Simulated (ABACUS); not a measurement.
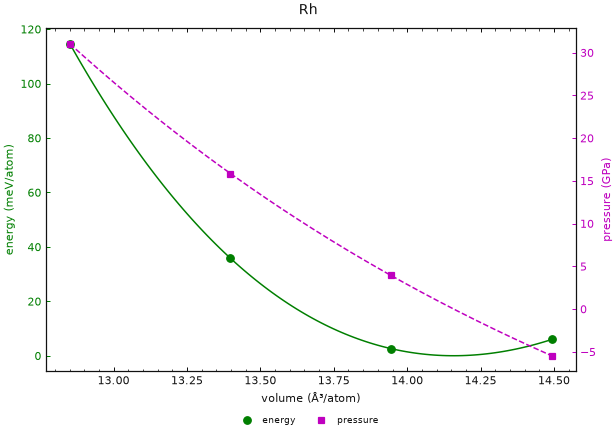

Plotted: energy and pressure against volume for Rh, space group Fm-3m (No. 225).

Cell as given: a = 2.684 Å, b = 2.684 Å, c = 2.684 Å, α = 60.00°, β = 60.00°, γ = 60.00°; 1 atom.

Method: DFT in plane waves or numerical atomic orbitals with pseudopotentials, no spin polarisation; energies at scaled volumes of the given cell, shape and fractions fixed, counted from the fit's minimum, third-order Birch-Murnaghan fit (ABACUS 3.10.1). Level: PBE.

- k mesh: 11×11×11
- occupations: Fermi–Dirac
- smearing width: 0.05 eV
- potentials: unnamed-code NC PBE
- wave cutoff: 1361 eV
- density cutoff: 5442 eV
- program settings: basis DZP

### What equilibrium volume and bulk modulus follow from the curve?

A third-order Birch–Murnaghan fit gives V0 = 14.16 Å³/atom, B0 = 253 GPa and B′ = 4.7.

### How does the pressure vary with volume?

It falls from 31.02 GPa at volume 12.85 Å³/atom to −5.47 GPa at 14.49 Å³/atom, and changes sign near 14.17 Å³/atom.

Caveats: home made orbitals.

Time and hardware: 5 timed runs behind this (PBE equation of state) took 3.9 to 17 s of wall time each (median 4.1 s), on 4 MPI ranks of Intel Xeon Platinum 8559C (Emerald Rapids). Launch command: `OMP_NUM_THREADS=1 mpirun -np 4 abacus > log`. The hosts were shared with other jobs.
